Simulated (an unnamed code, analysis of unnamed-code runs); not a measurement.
**Hyperfine coupling of the H centre (neutral interstitial F) in CaF2 (PBE0)**

How near does this set-up come to the measured hyperfine coupling? Subject: H centre (neutral interstitial F) in CaF2. Set-up: PBE0, 24-site cell, PBE lattice, 420 eV, k: the zone centre alone, relaxed with the hybrid. The model is a cell of 24 host atoms with 1 F put in. The isotropic coupling follows from the spin density at the nucleus, the nuclear g-factor and the total spin. Exact exchange opens the gap, stiffens bonds and lessens the self-interaction error, at many times the cost.

What was measured. 19F on the interstitial side, contact part, printed as 230 G: 644.6 MHz, by EPR (spin resonance) (quoted in “Geometry and charge distribution of H centres in the fluorite structure”, 1981, S Parker, K S Song, C R A Catlow and A M Stoneham, quoting earlier work (1974)). 19F on the lattice side, contact part, printed as 221 G: 619.4 MHz, by EPR (spin resonance) (quoted in “Geometry and charge distribution of H centres in the fluorite structure”, 1981, S Parker, K S Song, C R A Catlow and A M Stoneham, quoting earlier work (1974)). The runs below try to reproduce this.

Method: plane-wave PAW DFT, PBE0; relaxation of all atoms of a defect supercell, in the unnamed code.

In doubt: the hybrid run may have settled on a false gap or state (step 2), so the values of those runs are not to be relied on.

### 1. The starting structure

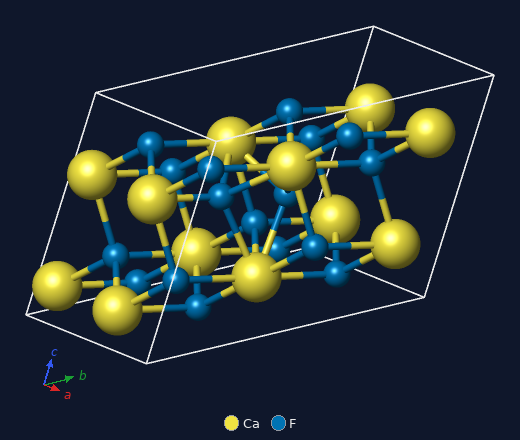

The cell as given, slightly off an axis (calcium yellow, fluorine blue). Some periodic images of atoms are drawn too.

The cell holds 25 atoms: 8 Ca and 17 F. Its edges and angles: a = 7.793 Å, b = 7.793 Å, c = 7.793 Å, α = 60.0°, β = 60.0°, γ = 60.0°. It derives from CaF2 (space group Fm-3m). Nearest the centre at fractional (0.333, 0.502, 0.333): F25 at 0.81 Å, F3 at 1.16 Å, Ca22 at 2.25 Å, Ca10 at 2.25 Å, Ca19 at 2.25 Å, F20 at 2.38 Å, F11 at 2.38 Å, F8 at 2.38 Å.

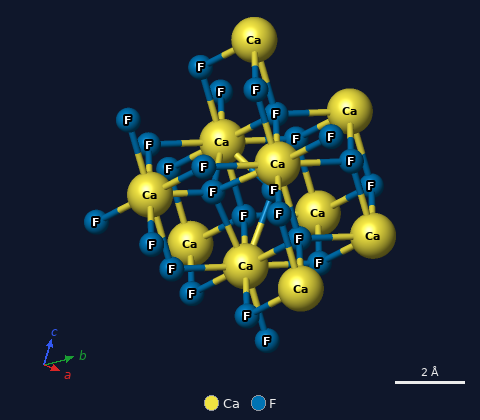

The atoms within 5 Å of the centre.

The host's primitive cell comes from a first run (plane-wave PAW DFT, PBE; relaxation of the host's cell and atoms): vectors of 3.896, 3.896 and 3.896 Å. That is 13.94 Å³ an atom, 2.7 % over the diffraction cell's volume. The supercell is built on it.

### 2. Relaxation, charge 0

Every later number rests on the structure around the defect, so the atoms are relaxed at the host's lattice first.

relax/input.yaml

```yaml
relax:
  f_tol: 0.02
  max_steps: 80
  escape_saddle: false
crystal:
  lattice:
    - [0.0, 5.51043522, 5.51043522]
    - [5.51043522, 0.0, 5.51043522]
    - [5.51043522, 5.51043522, 0.0]
  atoms:
    - { symbol: Ca, position: [0.0, 0.0, 0.0] }
    - { symbol: F, position: [0.125, 0.125, 0.125] }
    - { symbol: F, position: [0.393337934, 0.319986197, 0.393337934] }
    - { symbol: Ca, position: [0.0, 0.0, 0.5] }
    - { symbol: F, position: [0.125, 0.125, 0.625] }
    - { symbol: F, position: [0.375, 0.375, 0.875] }
    - { symbol: Ca, position: [0.0, 0.5, 0.0] }
    - { symbol: F, position: [0.125, 0.625, 0.125] }
    - { symbol: F, position: [0.375, 0.875, 0.375] }
    - { symbol: Ca, position: [0.0, 0.5, 0.5] }
    - { symbol: F, position: [0.125, 0.625, 0.625] }
    - { symbol: F, position: [0.375, 0.875, 0.875] }
    - { symbol: Ca, position: [0.5, 0.0, 0.0] }
    - { symbol: F, position: [0.625, 0.125, 0.125] }
    - { symbol: F, position: [0.875, 0.375, 0.375] }
    - { symbol: Ca, position: [0.5, 0.0, 0.5] }
    - { symbol: F, position: [0.625, 0.125, 0.625] }
    - { symbol: F, position: [0.875, 0.375, 0.875] }
    - { symbol: Ca, position: [0.5, 0.5, 0.0] }
    - { symbol: F, position: [0.625, 0.625, 0.125] }
    - { symbol: F, position: [0.875, 0.875, 0.375] }
    - { symbol: Ca, position: [0.5, 0.5, 0.5] }
    - { symbol: F, position: [0.625, 0.625, 0.625] }
    - { symbol: F, position: [0.875, 0.875, 0.875] }
    - { symbol: F, position: [0.290438, 0.628687, 0.290438] }
basis:
  ecutwfc: 420
  xc_grid: 2
hamiltonian:
  xc: pbe0
kpoints:
  mp_grid: { grid: [1, 1, 1] }
magnetization:
  spin_polarized: true
  initial_magnetization: 1
  spin_locking: { lock_magnetization: hard }
scf:
  occupations: { method: fermi_dirac, width: 0.01 }
  max_iter: 120
output:
  forces: true
checkpoint:
  write: "../relax.run"
  compress: false
  write_wavefunctions: true
  write_every: 100000
```

On the command line:

```
$ dft run input.yaml --threads 2 --pin off --max-ram 3768MiB --backend cpu --events-out ev --progress --plain --runs-dir out
```

Numbers of over 12 decimals in the logs are rounded to 6 here.

What it wrote:

```text
[... repeated set-up lines and file paths are left out, and long positions are rounded to six places ...]
Warning: the atoms were moved onto the symmetric positions of the space group found under crystal.symmetry.tolerance 1.0e-5 (fractional; [...]
Engine: dft, x86_64-unknown-linux-gnu
Pseudopotentials: kind: paw
Pseudopotential: Ca, paw, valence charge 10, recommended cutoff 420 eV (normal), Ca.paw
Pseudopotential: F, paw, valence charge 7, recommended cutoff 420 eV (normal), F.paw
Functional definition: PBE0
  parameter a = 0.25
  parameter kappa = 0.804
  parameter beta = 0.066725
  exchange = (1 - a)*pbe_x(kappa = kappa, mu = beta*pi^2/3) + a*exact_x
  correlation = pbe_c(beta = beta)
Crystal: 25 atoms, lattice volume = 334.648 Å³
Basis set: ecut = 420 eV, 6567 PW (Γ), exchange–correlation on 108×108×108 points (8 copies of the dense FFT grid, shifted against one another)
Bands: 125, of which v1, the nominal top of the filled ones, is band 100 counted from 1 (99 counted from 0)
Symmetry: 6 space group operations
Space group: R3m (ITA 160), of the structure as read, at distance tolerance 6.9e-5 Å
Magnetic group: BNS 160.65 (UNI 1295), of the structure as read, at distance tolerance 6.9e-5 Å
k-points: 1
Non-local potential: Ca, projectors of the file, l = 0: 3, l = 1: 2, l = 2: 2
Non-local potential: F, projectors of the file, l = 0: 2, l = 1: 2, l = 2: 1
PAW form: soft (Blöchl's): semilocal exchange-correlation on the pseudo side does not see the compensation charge
PAW frozen core: Ca, regenerated for the run's functional, and the local potential with it (the file was generated under x = pbe(κ = 0.804, μ = 0.219515), c = pbe(β = 0.066725))
PAW frozen core: F, regenerated for the run's functional, and the local potential with it (the file was generated under x = pbe(κ = 0.804, μ = 0.219515), c = pbe(β = 0.066725))
PAW one-centre angular grid: Ca, 110 points (default); XC on 64 Gauss nodes
PAW one-centre angular grid: F, 110 points (default); XC on 64 Gauss nodes
Initial density: superposition of atomic densities (chi_scale 0.1, normalization cell, long waves kept (reshape's long-wave potential 0.15 eV rms))
Starting moments: Σ|m| = 1 μB on 25 of 25 sites
Initial wavefunctions: pseudopotential atomic-orbital guess
Functional: x = pbe(κ = 0.804, μ = 0.219515), c = pbe(β = 0.066725), warm-up for x = 0.75 pbe(κ = 0.804, μ = 0.219515) + 0.25 exact, c = pbe(β = 0.066725)
iter 1 solved again at ethr=4.77e-2 eV; its pass at ethr=1.00e-1 eV (dr2=9.49e1 eV) is discarded
SCF iter   1: F=—  HF=-28348.093486 eV  |F-HF|=—  |Δ(HF+E_count)|=         —  Δρ=8.91e-2 (↑7.76e-2 ↓8.91e-2)  dr2=9.55e1  dr2_m=9.09e-1  M=1.000 μB ∫|m|=1.066 μB  β_m=0.30  ethr=4.77e-2  ⟨swp⟩=2.0  Hψ=1410  notcnv=0
preconditioner: auto → none  [insulator: Δε(μ)=0.856 eV  Ē_g=15.586 eV  σ=0.010 eV  W_gap=1.00  n_scr=88 (ndim 8)  ℏωp=27.5 eV  f_vac=0.000  D(μ)=0.00/eV (n_scr^D=0)]
SCF iter   2: F=—  HF=-28324.581098 eV  |F-HF|=—  |Δ(HF+E_count)|=    2.35e1  Δρ=3.70e-2 (↑2.87e-2 ↓3.70e-2)  dr2=1.45e1  dr2_m=1.39e-1  M=1.000 μB ∫|m|=1.042 μB  β_m=0.30  ethr=4.77e-2  ⟨swp⟩=7.0  Hψ=700  notcnv=0
spin=Collinear: Kerker preconditioning applied to the charge; magnetization (m = ρ↑ − ρ↓) channel mixes plain (no charge-response kernel on spin).
SCF iter   3: F=—  HF=-28322.981343 eV  |F-HF|=—  |Δ(HF+E_count)|=    1.60e0  Δρ=2.84e-2 (↑1.69e-2 ↓2.84e-2)  dr2=4.99e0  dr2_m=6.88e-1  M=1.000 μB ∫|m|=1.073 μB  β_m=0.37  ethr=7.28e-3  ⟨swp⟩=8.0  Hψ=592  notcnv=0  defer=1
SCF iter   4: F=—  HF=-28322.310915 eV  |F-HF|=—  |Δ(HF+E_count)|=   6.70e-1  Δρ=1.84e-2 (↑1.16e-2 ↓1.84e-2)  dr2=2.40e0  dr2_m=3.04e-1  M=1.000 μB ∫|m|=1.071 μB  β_m=0.62  ethr=2.51e-3  ⟨swp⟩=13.5  Hψ=575  notcnv=0
SCF iter   5: F=—  HF=-28321.933206 eV  |F-HF|=—  |Δ(HF+E_count)|=   3.78e-1  Δρ=1.20e-2 (↑6.07e-3 ↓1.20e-2)  dr2=1.05e0  dr2_m=5.46e-2  M=1.000 μB ∫|m|=1.075 μB  β_m=0.55  ethr=1.21e-3  ⟨swp⟩=7.0  Hψ=675  notcnv=0  defer=2
SCF iter   6: F=—  HF=-28321.831789 eV  |F-HF|=—  |Δ(HF+E_count)|=   1.01e-1  Δρ=3.14e-3 (↑2.59e-3 ↓3.14e-3)  dr2=1.85e-1  dr2_m=2.43e-3  M=1.000 μB ∫|m|=1.075 μB  β_m=0.78  ethr=5.26e-4  ⟨swp⟩=6.0  Hψ=599  notcnv=0  defer=2
SCF iter   7: F=—  HF=-28321.892883 eV  |F-HF|=—  |Δ(HF+E_count)|=   6.11e-2  Δρ=3.58e-3 (↑1.32e-3 ↓3.58e-3)  dr2=8.14e-2  dr2_m=7.50e-3  M=1.000 μB ∫|m|=1.070 μB  β_m=0.84  ethr=9.31e-5  ⟨swp⟩=7.5  Hψ=700  notcnv=0  defer=2
SCF iter   8: F=—  HF=-28321.912722 eV  |F-HF|=—  |Δ(HF+E_count)|=   1.98e-2  Δρ=1.86e-3 (↑1.03e-3 ↓1.86e-3)  dr2=2.39e-2  dr2_m=1.11e-3  M=1.000 μB ∫|m|=1.073 μB  β_m=0.73  ethr=4.09e-5  ⟨swp⟩=7.0  Hψ=655  notcnv=0  defer=2
SCF iter   9: F=—  HF=-28321.915690 eV  |F-HF|=—  |Δ(HF+E_count)|=   2.97e-3  Δρ=8.89e-4 (↑3.27e-4 ↓8.89e-4)  dr2=3.87e-3  dr2_m=5.75e-4  M=1.000 μB ∫|m|=1.072 μB  β_m=0.87  ethr=1.20e-5  ⟨swp⟩=7.0  Hψ=686  notcnv=0  defer=2
SCF iter  10: F=—  HF=-28321.917687 eV  |F-HF|=—  |Δ(HF+E_count)|=   2.00e-3  Δρ=3.57e-4 (↑2.40e-4 ↓3.57e-4)  dr2=1.05e-3  dr2_m=4.48e-5  M=1.000 μB ∫|m|=1.072 μB  β_m=0.86  ethr=1.95e-6  ⟨swp⟩=7.0  Hψ=719  notcnv=0  defer=2
SCF iter  11: F=—  HF=-28321.917694 eV  |F-HF|=—  |Δ(HF+E_count)|=   7.10e-6  Δρ=1.86e-4 (↑1.51e-4 ↓1.86e-4)  dr2=4.87e-4  dr2_m=3.94e-6  M=1.000 μB ∫|m|=1.072 μB  β_m=0.77  ethr=5.30e-7  ⟨swp⟩=4.0  Hψ=576  notcnv=0  defer=2
SCF iter  12: F=—  HF=-28321.917602 eV  |F-HF|=—  |Δ(HF+E_count)|=   9.25e-5  Δρ=9.40e-5 (↑5.08e-5 ↓9.40e-5)  dr2=1.38e-4  dr2_m=4.98e-6  M=1.000 μB ∫|m|=1.072 μB  β_m=0.88  ethr=2.45e-7  ⟨swp⟩=4.0  Hψ=557  notcnv=0  defer=2
SCF iter  13: F=—  HF=-28321.917604 eV  |F-HF|=—  |Δ(HF+E_count)|=   2.01e-6  Δρ=5.51e-5 (↑3.50e-5 ↓5.51e-5)  dr2=2.79e-5  dr2_m=1.24e-6  M=1.000 μB ∫|m|=1.072 μB  β_m=0.87  ethr=6.92e-8  ⟨swp⟩=6.0  Hψ=592  notcnv=0  defer=2
SCF iter  14: F=—  HF=-28321.917605 eV  |F-HF|=—  |Δ(HF+E_count)|=   1.55e-6  Δρ=2.32e-5 (↑1.88e-5 ↓2.32e-5)  dr2=6.38e-6  dr2_m=1.96e-7  M=1.000 μB ∫|m|=1.072 μB  β_m=0.89  ethr=1.40e-8  ⟨swp⟩=5.0  Hψ=572  notcnv=0
SCF iter  15: F=—  HF=-28321.917608 eV  |F-HF|=—  |Δ(HF+E_count)|=   2.86e-6  Δρ=1.45e-5 (↑1.23e-5 ↓1.45e-5)  dr2=3.04e-6  dr2_m=2.29e-8  M=1.000 μB ∫|m|=1.072 μB  β_m=0.86  ethr=3.21e-9  ⟨swp⟩=4.0  Hψ=571  notcnv=0
SCF iter  16: F=—  HF=-28321.917609 eV  |F-HF|=—  |Δ(HF+E_count)|=   6.51e-7  Δρ=9.40e-6 (↑5.82e-6 ↓9.40e-6)  dr2=8.78e-7  dr2_m=2.78e-8  M=1.000 μB ∫|m|=1.072 μB  β_m=0.83  ethr=1.53e-9  ⟨swp⟩=4.0  Hψ=537  notcnv=0
SCF iter  17: F=—  HF=-28321.917609 eV  |F-HF|=—  |Δ(HF+E_count)|=   9.98e-8  Δρ=5.27e-6 (↑2.66e-6 ↓5.27e-6)  dr2=2.93e-7  dr2_m=1.05e-8  M=1.000 μB ∫|m|=1.072 μB  β_m=0.85  ethr=4.41e-10  ⟨swp⟩=4.0  Hψ=560  notcnv=0
[...]
SCF iter   6: F=—  HF=-28330.620584 eV  |F-HF|=—  |Δ(HF+E_count)|=   2.47e-6  Δρ=6.10e-5 (↑3.62e-5 ↓6.10e-5)  dr2=2.30e-5  dr2_m=1.75e-6  M=1.000 μB ∫|m|=1.115 μB  β_m=0.73  ethr=2.25e-8  ⟨swp⟩=5.5  Hψ=616  notcnv=0  defer=2
iter 7 solved again at ethr=2.16e-10 eV; its pass at ethr=1.01e-8 eV (dr2=4.29e-7 eV) is discarded
SCF iter   7: F=-28330.620579 eV  HF=-28330.620579 eV  |F-HF|=3.39e-7  |Δ(HF+E_count)|=   4.73e-6  Δρ=1.04e-5 (↑8.16e-6 ↓1.04e-5)  dr2=4.78e-7  dr2_m=1.19e-7  M=1.000 μB ∫|m|=1.115 μB  ethr=2.16e-10  ⟨swp⟩=4.0  Hψ=983  notcnv=0
SCF 21 stopped early in 7 iterations: F = -28330.620579 eV  dr2 = 4.78e-7
  Residual-converged pass: ⟨swp⟩=3.0  Hψ=462  notcnv=0  max |occ|·‖R‖ = 6.4e-6 eV (tolerance 6.7e-6 eV)  dr2=4.90e-7  dr2_m=1.19e-7  dr2_onsite=6.35e-8  max |Δocc| = 0.0e0
hybrid outer 1: dexx = +7.815e-2 eV, tail = 6.33e-5 eV
SCF iter   1: F=—  HF=-28330.619079 eV  |F-HF|=—  |Δ(HF+E_count)|=         —  Δρ=2.11e-5 (↑2.11e-5 ↓1.95e-5)  dr2=4.78e-6  dr2_m=6.21e-8  M=1.000 μB ∫|m|=1.115 μB  β_m=0.30  ethr=1.59e-7  ⟨swp⟩=11.0  Hψ=700  notcnv=0
SCF iter   2: F=—  HF=-28330.619080 eV  |F-HF|=—  |Δ(HF+E_count)|=   1.36e-6  Δρ=1.74e-5 (↑1.74e-5 ↓1.63e-5)  dr2=2.59e-6  dr2_m=4.89e-8  M=1.000 μB ∫|m|=1.115 μB  β_m=0.57  ethr=2.24e-9  ⟨swp⟩=4.0  Hψ=501  notcnv=0  defer=3
SCF iter   3: F=—  HF=-28330.619079 eV  |F-HF|=—  |Δ(HF+E_count)|=   7.88e-7  Δρ=4.47e-6 (↑4.47e-6 ↓3.93e-6)  dr2=2.66e-7  dr2_m=3.02e-9  M=1.000 μB ∫|m|=1.115 μB  β_m=0.58  ethr=1.29e-9  ⟨swp⟩=4.0  Hψ=569  notcnv=0  defer=4
SCF iter   4: F=—  HF=-28330.619079 eV  |F-HF|=—  |Δ(HF+E_count)|=   8.19e-8  Δρ=2.18e-6 (↑1.47e-6 ↓2.18e-6)  dr2=1.79e-8  dr2_m=2.89e-9  M=1.000 μB ∫|m|=1.115 μB  β_m=0.58  ethr=1.17e-10  ⟨swp⟩=5.5  Hψ=590  notcnv=0  defer=2
SCF iter   5: F=-28330.619079 eV  HF=-28330.619079 eV  |F-HF|=7.17e-10  |Δ(HF+E_count)|=  8.62e-10  Δρ=7.31e-7 (↑7.31e-7 ↓6.64e-7)  dr2=2.16e-9  dr2_m=4.53e-10  M=1.000 μB ∫|m|=1.115 μB  ethr=7.53e-12  ⟨swp⟩=4.5  Hψ=605  notcnv=0  defer=3
SCF 22 converged in 5 iterations: F = -28330.619079 eV  dr2 = 2.16e-9
  Residual-converged pass: ⟨swp⟩=2.5  Hψ=450  notcnv=0  max |occ|·‖R‖ = 1.1e-6 eV (tolerance 1.2e-6 eV)  dr2=2.22e-9  dr2_m=4.53e-10  dr2_onsite=1.64e-10  max |Δocc| = 0.0e0
hybrid outer 2: dexx = +2.732e-6 eV, tail = 1.80e-8 eV, Δε = 5.02e-4 eV (about 8.41e-6 eV left of the loop's levels), ΔF = 4.04e-2 eV/Å (tail 3.50e-3)
this state was not tested for a lower state beside it, because the functional holds exact exchange (a hybrid, or Hartree-Fock), whose exchange loop this test does not read (fock_operator); [...]
relax step   9: F+E_penalty+E_count = -28330.61907929 eV  Δ(F+E_penalty+E_count) = -1.354e-3 eV  max|allowed force component| = 1.298e-2 eV/Å  Δτ_max = 0.0108 Å  (12 SCF iters, accepted)
hybrid SCF converged: 2 outer / 12 inner (+0 warm-up), last move |dexx| = 2.73e-6 eV, tail = 1.80e-8 eV
Magnetization: 1.0000 μB (100.0000 up, 99.0000 down)
Absolute magnetization: 1.1185 μB (∫|ρ↑−ρ↓|, with the PAW one-centre terms)
Spin contamination: 0.0053 ħ² per cell (⟨S²⟩ above its minimum at these occupations)
Per-site moments (μB) at R_I (Å): [(-0.000128063, 0.958739), (0.010569, 0.963672), (0.326540, 0.790232), [... 22 left out ...]
Free energy (F): -28330.619079 eV
Harris-Foulkes:  -28330.619079 eV  (|F-HF|=7.17e-10)
Internal energy: -28330.619079 eV  (E = F + TS)
E sigma→0 (E₀):  -28330.619079 eV
Fermi energy:    3.356218 (↑ 6.387357, ↓ 3.354424) eV
--- Per-component energies (eV) ---
  E_band       = -2056.825433
  E_kinetic    = 5781.738117
  E_local      = -14855.798996  (includes V_loc(G=0)·N_el)
  E_nonlocal   = 1731.116006
  E_hartree    = 5303.529002
  E_xc         = -1904.084998
  E_vxc        = -2410.994760  (∫ρ·V_xc dr)
  E_exx        = -768.292632  (= α·E_x^exact, valence–valence)
  E_paw        = -10088.254255  (= ΣΔE_a)
  E_vpaw       = -1373.393805  (= ΣTr[D̂ρ^β])
  E_aug_tail   = 0.034707  (compensation charges beyond the density's cutoff)
  E_ewald      = -13528.957050
  E_core_change = -1.648981  (= ΣΔE_core)
  E_smearing   = -0.000000  (= −TS)
  E_closure    = -0.000001  (closes the sum)
  Σ components = -28330.619079   (vs F -28330.619079, Δ=0.00e0)
--- Forces (eV/Å), atoms counted from 1 ---
  atom   1  Ca    -0.00288286    -0.00149659    -0.00288286
  atom   2  F     -0.00515805     0.00515805    -0.00515805
  atom   3  F     -0.01084478     0.01084478    -0.01084478
  atom   4  Ca     0.00149659     0.00288286    -0.00288286
  atom   5  F      0.00409940    -0.00409940    -0.00233382
  atom   6  F      0.00150488    -0.00150488     0.00888081
  atom   7  Ca    -0.00625942     0.00625942    -0.00625942
  atom   8  F      0.00600953    -0.00022877     0.00600953
  atom   9  F     -0.00719649    -0.00209744    -0.00719649
  atom  10  Ca    -0.00165356     0.00165356    -0.00001824
  atom  11  F      0.00022877    -0.00600953     0.00600953
  atom  12  F      0.00209744     0.00719649    -0.00719649
  atom  13  Ca    -0.00288286     0.00288286     0.00149659
  atom  14  F     -0.00233382    -0.00409940     0.00409940
  atom  15  F      0.00888081    -0.00150488     0.00150488
  atom  16  Ca    -0.00395442     0.00395442    -0.00395442
  atom  17  F      0.00409940     0.00233382     0.00409940
  atom  18  F      0.00150488    -0.00888081     0.00150488
  atom  19  Ca    -0.00001824     0.00165356    -0.00165356
  atom  20  F      0.00600953    -0.00600953     0.00022877
  atom  21  F     -0.00719649     0.00719649     0.00209744
  atom  22  Ca    -0.00165356     0.00001824    -0.00165356
  atom  23  F     -0.00111166     0.00111166    -0.00111166
  atom  24  F      0.00324861    -0.00324861     0.00324861
  atom  25  F      0.01293873    -0.01293873     0.01293873
  max |Σ_I F_I| component: 1.03e-3 eV/Å
--- Band table (eV) ---
  k-point 0 ↑: bands = ["-37.0062", "-36.9882", "-36.9882", "-36.9073", [... 105 left out ...] "14.0217", "14.0685", "14.0685", "14.1244"]
  k-point 0 ↓: bands = ["-37.0079", "-36.9903", "-36.9903", "-36.9075", [... 105 left out ...] "14.0367", "14.0688", "14.0688", "14.1564"]
  guard bands above this table: 12 of the run's 125 bands. The solve was not asked for them (output.publish_guard_bands: true or output.eigenvalues: true publishes all)
--- Relaxed structure (9 steps of the walk, 9 accepted, 0 SCFs on fresh bases) ---
  F+E_penalty+E_count = -28330.61907929 eV   max|allowed force component| = 1.298e-2 eV/Å
  atoms:
    - { symbol: Ca, position: [0.001281, -0.007126, 0.001281] }
    - { symbol: F, position: [0.127733, 0.116801, 0.127733] }
    - { symbol: F, position: [0.373685, 0.378945, 0.373685] }
    - { symbol: Ca, position: [0.001281, -0.007126, 0.504563] }
    - { symbol: F, position: [0.135371, 0.126072, 0.619279] }
    - { symbol: F, position: [0.387727, 0.363811, 0.874231] }
    - { symbol: Ca, position: [0.005348, 0.483957, 0.005348] }
    - { symbol: F, position: [0.115901, 0.615632, 0.115901] }
    - { symbol: F, position: [0.379874, 0.871490, 0.379874] }
    - { symbol: Ca, position: [-0.006275, 0.500642, 0.502816] }
    - { symbol: F, position: [0.115901, 0.615632, 0.652567] }
    - { symbol: F, position: [0.379874, 0.871490, 0.868763] }
    - { symbol: Ca, position: [0.504563, -0.007126, 0.001281] }
    - { symbol: F, position: [0.619279, 0.126072, 0.135371] }
    - { symbol: F, position: [0.874231, 0.363811, 0.387727] }
    - { symbol: Ca, position: [0.503786, -0.011359, 0.503786] }
    - { symbol: F, position: [0.619279, 0.126072, 0.619279] }
    - { symbol: F, position: [0.874231, 0.363811, 0.874231] }
    - { symbol: Ca, position: [0.502816, 0.500642, -0.006275] }
    - { symbol: F, position: [0.652567, 0.615632, 0.115901] }
    - { symbol: F, position: [0.868763, 0.871490, 0.379874] }
    - { symbol: Ca, position: [0.502816, 0.500642, 0.502816] }
    - { symbol: F, position: [0.626274, 0.621179, 0.626274] }
    - { symbol: F, position: [0.869145, 0.892564, 0.869145] }
    - { symbol: F, position: [0.273327, 0.680020, 0.273327] }
```

The job ended after 3.8 min (2 threads of AMD EPYC 7R13 (Zen 3), shared host; peak memory 0.92 GiB).

[end of part 1 of 2]

[Logs are printed without paths, hosts, clocks, repeated set-up lines and the standing remarks that a program may print on its own settings, such as how far it seeks lower states.]

[Hosts, paths, dates, database ids (printed as entryN), source tags and the programs' standing remarks are cut or masked in the printed files.]

[For some hosts the program warned that the k-mesh of the response run may be too coarse for force constants and the static dielectric constant; such warnings are not shown here.]
